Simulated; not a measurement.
# SiC (F-43m): H_i (bond centre, by C), q = 0, part 2 of 2

How does the lattice of SiC (F-43m) respond to H_i (bond centre, by C) at charge 0, and which states lie at the filling edge? The model is a cell of 54 host atoms with 1 H put in.

Plane-wave PAW DFT, r2SCAN; relaxation and single points of a defect supercell.

So far: Set-up; Relaxation, r2SCAN.

### Step 2. Relaxation, r2SCAN (continued)

Level of this step: plane-wave PAW DFT, r2SCAN; relaxation of all atoms of a defect supercell; PAW set soft_1.

Relaxation path:

```tsv
step	energy less that of the first step (eV)	largest force component (eV/Å)
1	0.0000	25.0079
2	-6.4849	10.8493
3	-7.9696	7.4101
4	-9.8736	2.4715
5	-10.3108	1.0497
6	-10.3738	0.1685
7	-10.3804	0.0496
8	-10.3809	0.0222
9	-10.3810	0.0057
```

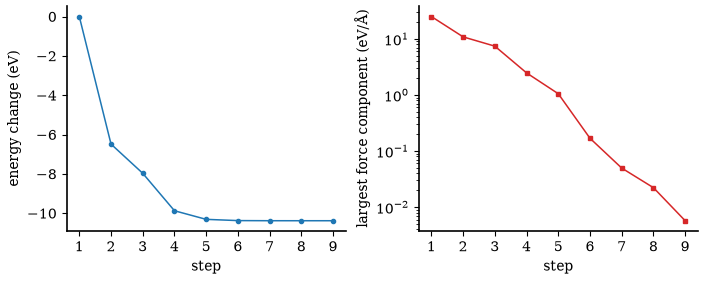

Energy and largest force along the relaxation.

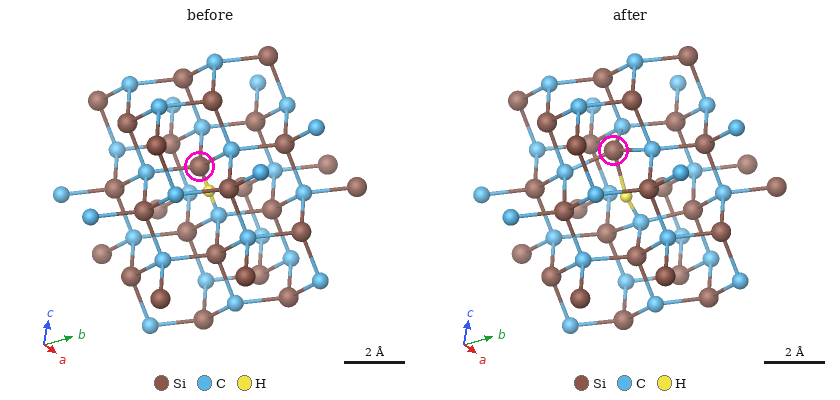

Before and after: the atoms that start within 5 Å of the centre. Si29, which moves most, is ringed if it is among them.

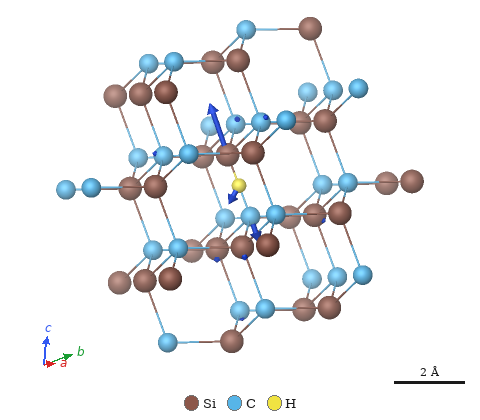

Displacements in the relaxation from the typed sites near the centre, exaggerated, the mean shift taken out; the longest in the cell stands for 0.60 Å.

The atoms that moved most (Å, from the sites as typed, ahead of the random displacement, the mean shift of all atoms taken out):

```tsv
atom	dx	dy	dz	length
Si29	0.356	0.341	-0.342	0.600
C28	-0.157	-0.146	0.147	0.260
H55	-0.207	-0.014	0.009	0.208
Si27	-0.051	-0.052	0.008	0.073
Si45	-0.050	-0.008	0.051	0.072
C12	0.035	-0.028	-0.027	0.052
C30	0.033	0.027	0.029	0.052
C24	-0.016	0.033	-0.031	0.048
```

The largest force component ends at 0.0057 eV/Å, within the tolerance of 0.02 eV/Å. The energy fell by 10.38 eV, counted from the randomly displaced start.

Neighbours of H55 at the end:

```tsv
atom	distance (Å)
C28	1.081
Si29	1.685
Si27	2.297
Si45	2.301
C24	2.398
Si33	2.459
C12	2.573
C30	2.576
```

Among the bonds that opened: Si29–C28 1.89 to 2.75 Å.

### Step 3. Levels and charges at this geometry

This run also reports how far each state near the gap is spread, and the spin density at the nuclei.

Input file q0_M1.point/input.yaml:

```yaml
crystal:
  checkpoint: "../q0_M1.relax.run"
  host: checkpoint
basis:
  ecutwfc: 500
  xc_grid: 2
hamiltonian:
  xc: r2scan
  pseudopotentials: { kind: paw, paw: { folder: soft_1 } }
kpoints:
  mp_grid: { grid: [2, 2, 2], shift: [0.5, 0.5, 0.5] }
magnetization:
  spin_polarized: true
  initial_magnetization: 1
  spin_locking: { lock_magnetization: hard }
scf:
  occupations: { method: fixed }
  max_iter: 60
output:
  forces: true
  eigenvalues: true
  charged_corrections:
    epsilon: 7.06
    static_epsilon: 10.43
    defect_position: [0.375, 0.375, 0.541667]
  eigenstates: { localisation: true }
  populations: true
  efg: {}
checkpoint:
  read: "../q0_M1.relax.run"
  write: "../q0_M1.point.run"
  compress: false
  write_wavefunctions: false
  write_every: 100000
```

The run is started by

```
$ dft run input.yaml --threads 4 --pin off --max-ram 7536MiB --backend cpu --events-out ev --progress --plain --runs-dir out
```

Numbers of over 12 decimals in the logs are rounded to 6 here.

What it wrote:

```text
[...]
crystal.checkpoint: the structure is that of <dir>, a `relax` run, at its step 9: its result, under r2scan at a charge of 0 e; 55 atoms read, 0 with a starting moment; crystal.structure_sha256 for this input is
[...]
Crystal: 55 atoms, lattice volume = 558.142 Å³
Basis set: ecut = 500 eV, 14163 PW (Γ), exchange–correlation on 144×144×144 points (8 copies of the dense FFT grid, shifted against one another)
Bands: 164, of which v1, the nominal top of the filled ones, is band 109 counted from 1 (108 counted from 0)
Symmetry: 1 space group operations
[...]
k-points: 4 of 8 (time reversal used)
[...]
Stability of the state it starts from, as read at its close in the collinear treatment: not read, because the mixer in use, unlike msr1, does not test its closes by its own steps (another_mixer); its run was given moments
Starting moments: Σ|m| = 1 μB on 55 of 55 sites; this step starts from the density that it was given
[...]
SCF iter   1: F=—  HF=-24078.905039 eV  |F-HF|=—  |Δ(HF+E_count)|=         —  Δρ=2.77e-7 (↑2.77e-7 ↓2.75e-7)  dr2=1.07e-9  dr2_τ=1.26e-11  dr2_m=6.65e-13  M=1.000 μB ∫|m|=1.097 μB  β_m=1.20  ethr=1.62e-12  ⟨swp⟩=3.6  Hψ=3071  notcnv=0
[...]
SCF iter   2: F=-24078.905039 eV  HF=-24078.905039 eV  |F-HF|=3.97e-10  |Δ(HF+E_count)|=  3.75e-10  Δρ=2.07e-7 (↑2.06e-7 ↓2.07e-7)  dr2=6.38e-10  dr2_τ=6.77e-12  dr2_m=1.34e-14  M=1.000 μB ∫|m|=1.097 μB  ethr=1.00e-12  ⟨swp⟩=1.2  Hψ=1346  notcnv=0
SCF 1 converged in 2 iterations: F = -24078.905039 eV  dr2 = 6.38e-10
[...]
this state was not tested for a lower state beside it, because the mixer in use, unlike msr1, does not test its closes by its own steps (another_mixer; see scf.mixing.algorithm and scf.lower_state_search)
SCF converged after 2 iterations
Magnetization: 1.0000 μB (109.0000 up, 108.0000 down)
Absolute magnetization: 1.1004 μB (∫|ρ↑−ρ↓|, with the PAW one-centre terms)
[...]
Per-site moments (μB) at R_I (Å): [(0.00196774, 0.776092), (0.00735013, 0.774567), (0.00303726, 0.774567), [... 52 left out ...]
Free energy (F): -24078.905039 eV
[...]
Internal energy: -24078.905039 eV  (E = F + TS)
E sigma→0 (E₀):  -24078.905039 eV
Fermi energy:    11.007021 (↑ 11.007021, ↓ 9.251182) eV
[...]
--- Forces (eV/Å), atoms counted from 1 ---
  atom   1  Si     0.00122467     0.00130226     0.00150338
  atom   2  C     -0.00090825    -0.00095231    -0.00157864
  [... 7 atoms left out ...]
  atom  10  C      0.00161982     0.00058555     0.00081538
  [... 1 atom left out ...]
  atom  12  C      0.00201386    -0.00058967    -0.00270402
  [... 11 atoms left out ...]
  atom  24  C     -0.00066556     0.00035631    -0.00443932
  [... 2 atoms left out ...]
  atom  27  Si    -0.00428263    -0.00325478    -0.00297562
  atom  28  C      0.00110124    -0.00088136    -0.00038487
  atom  29  Si     0.00120077     0.00395827    -0.00246086
  atom  30  C      0.00316127     0.00062453     0.00052336
  [... 2 atoms left out ...]
  atom  33  Si     0.00200804    -0.00400073     0.00561317
  [... 11 atoms left out ...]
  atom  45  Si    -0.00295468     0.00337804     0.00328976
  [... 9 atoms left out ...]
  atom  55  H      0.00015774    -0.00155730     0.00223991
  max |Σ_I F_I| component: 5.72e-3 eV/Å
--- PAW observables at the nuclei: V_zz in 10²¹ V/m², potentials from the cell's mean, atoms counted from 1 ---
  [... 18 lines on atoms farther from the defect left out ...]
  atom  10  C  V_zz =    -0.088121   η = 0.4164   by run symmetry: allowed
            electrostatic potential = -418.542664 V   contact ρ = 865.477693 e/Å³   contact ρ_s (e/Å³): all electrons +0.040485, valence +0.038491
  [... 2 lines on atoms farther from the defect left out ...]
  atom  12  C  V_zz =    +0.725770   η = 0.0596   by run symmetry: allowed
[...]
atom  24  C  V_zz =    +0.692245   η = 0.1026   by run symmetry: allowed
[...]
atom  27  Si V_zz =    -0.763792   η = 0.3066   by run symmetry: allowed
[...]
atom  28  C  V_zz =    +2.321339   η = 0.0338   by run symmetry: allowed
[...]
atom  29  Si V_zz =    +6.128791   η = 0.0555   by run symmetry: allowed
[...]
atom  30  C  V_zz =    +0.729025   η = 0.0193   by run symmetry: allowed
[...]
atom  33  Si V_zz =    -0.594490   η = 0.3359   by run symmetry: allowed
[...]
atom  45  Si V_zz =    -0.769721   η = 0.4598   by run symmetry: allowed
[...]
atom  55  H  V_zz =    +3.997841   η = 0.0036   by run symmetry: allowed
[...]
--- Band table (eV; the first three rows and the last of 8) ---
[...]
[... further k-points left out ...]
--- Löwdin populations: 55 sites ---
  site symbol       q [e]    m [muB]
     0     Si      2.9496     0.0102
     1      C      4.9713     0.0120
  [... 7 atoms left out ...]
     9      C      4.9724     0.0031
  [... 1 atom left out ...]
    11      C      4.9754     0.0167
  [... 11 atoms left out ...]
    23      C      4.9708     0.0134
  [... 2 atoms left out ...]
    26     Si      2.9298     0.0101
    27      C      4.8612     0.0283
    28     Si      3.0486     0.3216
    29      C      4.9759     0.0183
  [... 2 atoms left out ...]
    32     Si      2.9364     0.0099
  [... 11 atoms left out ...]
    44     Si      2.9303     0.0108
  [... 9 atoms left out ...]
    54      H      0.8733    -0.0017
  spilling = 0.010537 (of n_electrons = 217.000000)
```

Wall time 45 s (4 threads of Arm Neoverse V2, shared host); peak memory 2.7 GiB.

From eigenstates.tsv, first k-point; energies on the run's zero. The participation number counts the atoms that a state is spread over, of 55; bands count from 0.

```tsv
spin	band	energy (eV)	occupation	participation	largest share on	share
down	102	8.561	1.00	36.6	C22	0.05
down	103	8.606	1.00	41.4	C14	0.04
down	104	8.719	1.00	42.7	C32	0.04
down	105	8.737	1.00	41.9	C44	0.04
down	106	9.236	1.00	39.7	C38	0.04
down	107	9.251	1.00	40.5	C14	0.04
down	108	11.677	0.00	20.0	Si29	0.18
down	109	12.286	0.00	49.9	Si49	0.03
down	110	12.341	0.00	49.5	Si3	0.03
down	111	12.679	0.00	46.2	Si29	0.04
down	112	13.017	0.00	52.3	Si35	0.03
up	103	8.588	1.00	41.0	C52	0.04
up	104	8.707	1.00	42.7	C32	0.04
up	105	8.722	1.00	42.2	C44	0.04
up	106	9.222	1.00	39.4	C52	0.04
up	107	9.238	1.00	40.3	C14	0.04
up	108	10.782	1.00	12.9	Si29	0.24
up	109	12.235	0.00	49.9	Si49	0.03
up	110	12.291	0.00	49.5	Si3	0.03
up	111	12.576	0.00	47.0	Si5	0.04
up	112	12.957	0.00	52.2	Si35	0.03
up	113	13.064	0.00	49.3	Si47	0.03
```

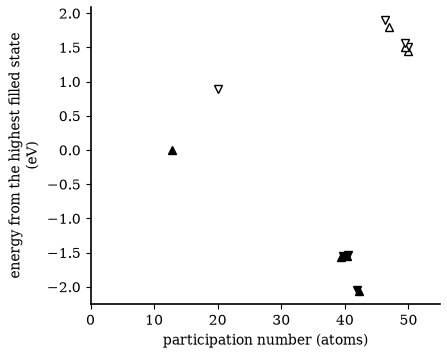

States next to the filling edge at the first k-point: energy against spread. Filled marks are occupied, open marks empty; triangles up and down are the spins.

Under r2SCAN at the first k-point of a 2×2×2 shifted mesh, the highest filled state is spin up, spread over 13 of 55 atoms, and the lowest empty one, 0.89 eV above it, is spin down, spread over 20 of 55 atoms.

Löwdin populations of the atoms near the centre, and their excess over far atoms of the same element, which can also hold differences between inequivalent host sites (the log counts sites from 0):

```tsv
atom	distance from the centre (Å)	electrons	excess
H55	0.21	0.873	-
C28	1.21	4.861	-0.113
Si29	1.54	3.049	0.098
C12	2.42	4.975	0.001
Si33	2.42	2.936	-0.014
C30	2.42	4.976	0.001
C24	2.42	4.971	-0.004
Si27	2.45	2.930	-0.020
```

The largest moments in the atoms' spheres: Si29 0.05, C26 0.01, C30 0.01, C12 0.01, C44 0.01, C32 0.01 μB.

Contact couplings A = (2/3) μ0 ge μB gN μN ρs / (2S h), for each element's most abundant magnetic isotope:

```tsv
atom	isotope	distance from the centre (Å)	contact spin density (e/Å³)	A (MHz)
Si29	29Si	1.54	0.962	-126.7
C28	13C	1.21	0.226	37.7
C44	13C	3.93	0.187	31.1
C32	13C	3.91	0.185	30.9
C26	13C	3.93	0.176	29.2
C12	13C	2.42	0.155	25.8
C30	13C	2.42	0.148	24.6
C24	13C	2.42	0.143	23.8
C8	13C	4.47	0.121	20.2
C18	13C	3.89	0.118	19.6
```

From the caveats of place-levels on the r2SCAN run of this state at a 2×2×2 shifted mesh, each cut to its opening words:

- charge 0 (1 μB): flagged: stability check not made

### Step 4. What came out

```yaml
charge: 0
total_moment: 1.00 μB, locked in the input
energy_gained_in_the_first_finished_relaxation_of_this_state_as_set_up: 10.38 eV, from the start as set up
largest_displacement_from_the_places_given_at_the_start: 0.60 Å
neighbours_of_h55: C 1.08, Si 1.68, Si 2.30, Si 2.30, C 2.40, Si 2.46 Å
highest_filled_state_at_the_first_k_point: spin up, spread over 13 of 55 atoms
lowest_empty_state_at_the_first_k_point: 0.89 eV above it, spin down, spread over 20 of 55 atoms
```

**Reading.** At charge 0 the cell relaxes by 10.38 eV from its start (a figure that depends in part on that start) in its first finished relaxation; after the last one (r2SCAN) atoms stand up to 0.60 Å from the places given at the start; at the first k-point the highest filled state is spread over 13 of 55 atoms and the lowest empty one lies 0.89 eV above it. place-levels (r2SCAN) holds charge 0 at 1 μB, and puts (+1/0) at 1.87 eV and (0/−1) at 2.00 eV (with band filling) above the valence top, with a gap of 1.71 eV. The energy fell by 10.381 eV from the randomly displaced start; against the sites as typed, Si29 ends farthest off, by 0.60 Å, once the mean shift is taken out. Under r2SCAN the spin or a carrier reads as spread out; as far as it is, those hyperfine couplings shrink as the cell grows and aren't those of a centre alone. Keep in mind: r2SCAN makes the gap too small and tends to spread out bound carriers.

[Logs are printed without paths, hosts, clocks, repeated set-up lines and the standing remarks that a program may print on its own settings, such as how far it seeks lower states.]

[Hosts, paths, dates, database ids (printed as entryN), source tags and the programs' standing remarks are cut or masked in the printed files.]

[A defect's name tells the site on which it was built; relaxed atoms can leave that site.]

[For some hosts the program warned that the k-mesh of the response run may be too coarse for force constants and the static dielectric constant; such warnings are not shown here.]
